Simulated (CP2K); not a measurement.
**Al: density, localisation and related maps**

The calculation's input:

```
&GLOBAL
  PROJECT al_scf
  RUN_TYPE ENERGY_FORCE
  PRINT_LEVEL LOW
&END GLOBAL
&FORCE_EVAL
  METHOD QS
  STRESS_TENSOR ANALYTICAL
  &DFT
    BASIS_SET_FILE_NAME BASIS_MOLOPT_UZH
    POTENTIAL_FILE_NAME GTH_POTENTIALS
    &MGRID
      CUTOFF 450
      REL_CUTOFF 60
      NGRIDS 4
    &END MGRID
    &QS
      METHOD GPW
      EPS_DEFAULT 1.0E-10
    &END QS
    &KPOINTS
      SCHEME MONKHORST-PACK 11 11 11
      GAMMA_CENTERED T
      SYMMETRY T
      SYMMETRY_BACKEND SPGLIB
    &END KPOINTS
    &SCF
      SCF_GUESS ATOMIC
      EPS_SCF 1.0E-6
      MAX_SCF 100
      ADDED_MOS 8
      CHOLESKY OFF
      EPS_EIGVAL 1.0E-7
      &DIAGONALIZATION ON
        ALGORITHM STANDARD
      &END DIAGONALIZATION
      &MIXING ON
        METHOD BROYDEN_MIXING
        ALPHA 0.4
        BETA 1.5
        NBUFFER 8
      &END MIXING
      &SMEAR ON
        METHOD FERMI_DIRAC
        ELECTRONIC_TEMPERATURE [K] 580.226
      &END SMEAR
    &END SCF
    &XC
      &XC_FUNCTIONAL
        &GGA_X_B88
        &END GGA_X_B88
        &GGA_C_LYP
        &END GGA_C_LYP
      &END XC_FUNCTIONAL
      &VDW_POTENTIAL
        POTENTIAL_TYPE PAIR_POTENTIAL
        &PAIR_POTENTIAL
          TYPE DFTD3(BJ)
          REFERENCE_FUNCTIONAL BLYP
          PARAMETER_FILE_NAME dftd3.dat
          R_CUTOFF 20
        &END PAIR_POTENTIAL
      &END VDW_POTENTIAL
    &END XC
    &PRINT
      &KPOINTS ON
      &END KPOINTS
      &MULLIKEN ON
      &END MULLIKEN
      &MO ON
        ENERGIES T
        OCCUPATION_NUMBERS T
        &EACH
          QS_SCF 0
        &END EACH
        ADD_LAST NUMERIC
      &END MO
      &E_DENSITY_CUBE ON
        STRIDE 1
      &END E_DENSITY_CUBE
      &V_HARTREE_CUBE ON
        STRIDE 1
      &END V_HARTREE_CUBE
      &ELF_CUBE ON
        STRIDE 1
      &END ELF_CUBE
    &END PRINT
  &END DFT
  &SUBSYS
    &CELL
      A 2.8635066922 0.0000000000 0.0000000000
      B 1.4317533461 2.4798695393 0.0000000000
      C 1.4317533461 0.8266231798 2.3380434236
      PERIODIC XYZ
    &END CELL
    &COORD
      SCALED
      Al  0.0000000000 0.0000000000 0.0000000000
    &END COORD
    &KIND Al
      BASIS_SET TZVP-MOLOPT-PBE-GTH-q3
      POTENTIAL GTH-BLYP-q3
    &END KIND
    &PRINT
      &ATOMIC_COORDINATES ON
      &END ATOMIC_COORDINATES
      &CELL ON
      &END CELL
      &SYMMETRY ON
      &END SYMMETRY
    &END PRINT
  &END SUBSYS
  &PRINT
    &FORCES ON
    &END FORCES
    &STRESS_TENSOR ON
    &END STRESS_TENSOR
  &END PRINT
&END FORCE_EVAL
```

Launched as:

```sh
OMP_NUM_THREADS=1 cp2k.psmp -i al_scf.inp -o al_scf.out
```

Below, planes, directions and counts refer to the conventional cell (a = 4.05 Å, b = 4.05 Å, c = 4.05 Å, α = 90.00°, β = 90.00°, γ = 90.00°).

Space group Fm-3m; computed pressure about −7 GPa in this cell.

Method: CP2K 2026.2, Kohn-Sham DFT of a periodic cell, BLYP with D3(BJ), GTH-BLYP with UZH-TZVP basis.

Core electrons are replaced by pseudopotentials, and the valence fields are smoothed inside the atomic spheres.

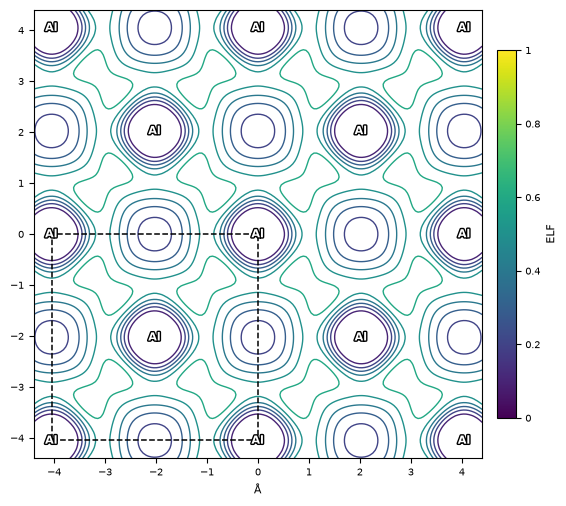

Figure 1. ELF on the (100) plane of the conventional cell.

> Describe what can be read from this map.

The plane passes through Al nuclei. Al–Al (2.86 Å): the ELF peaks at about 0.65 between the atoms.

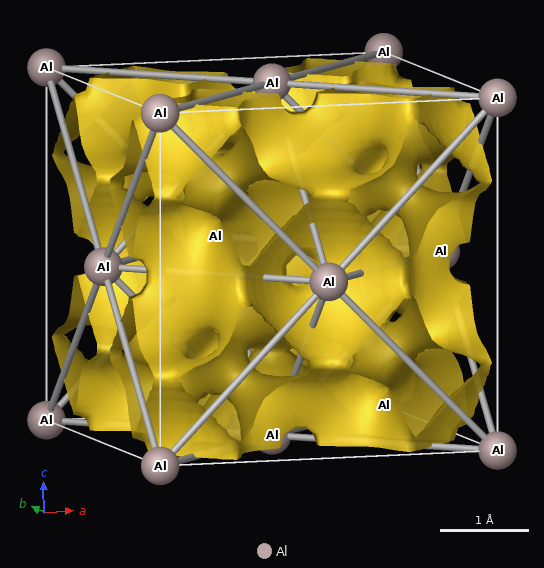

Figure 2. Isosurface of the ELF at 0.55 (yellow), seen slightly off an axis. Core shells and regions of very low density are left out. Sticks mark near contacts.

> What do the ELF domains correspond to?

The surface consists of one network that runs through the whole crystal, counted in one cell of 4 atoms. Regions shared between cells count once. There are no localised bonds or lone pairs at this value.

The BLYP+D3(BJ) single point behind this took 82 s of wall time on one thread of Intel Xeon Platinum 8488C (Sapphire Rapids). The host was shared with other jobs.
